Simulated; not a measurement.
# How ScAl₃ reflects light

ScAl₃ (space group Pm3̄m, No. 221); a = 4.088 Å. The response was computed with PBE, for independent particles, on a mesh of 8 × 8 × 8 k-points. The carriers enter as a Drude term with a damping of 0.05 eV, which is set by hand.

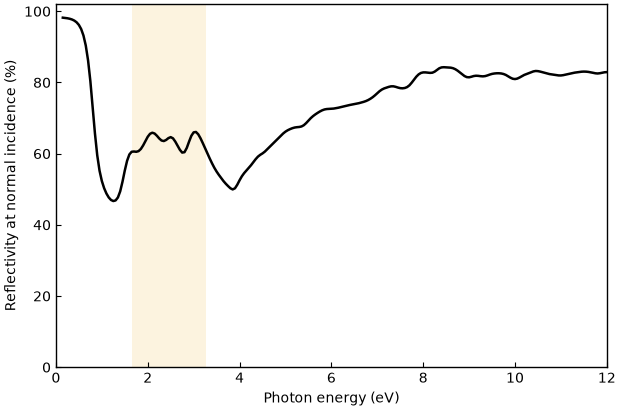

At 0.5 eV the metal reflects 96 % of the light. Within the visible range (shaded) the value runs between 60 and 66 %. The carriers alone would have a plasma energy of 5.7 eV; transitions between bands shape the curve as well.

Local fields are left out.

Cost of the run (SCF and optical response, PBE, ScAl3, 4 atoms, k-mesh 7×7×7, cutoff 420 eV, dense mesh 8×8×8): 25 s of wall time on 4 threads of Intel Xeon Platinum 8259CL at 2.50GHz (Skylake/Cascade Lake), shared host.
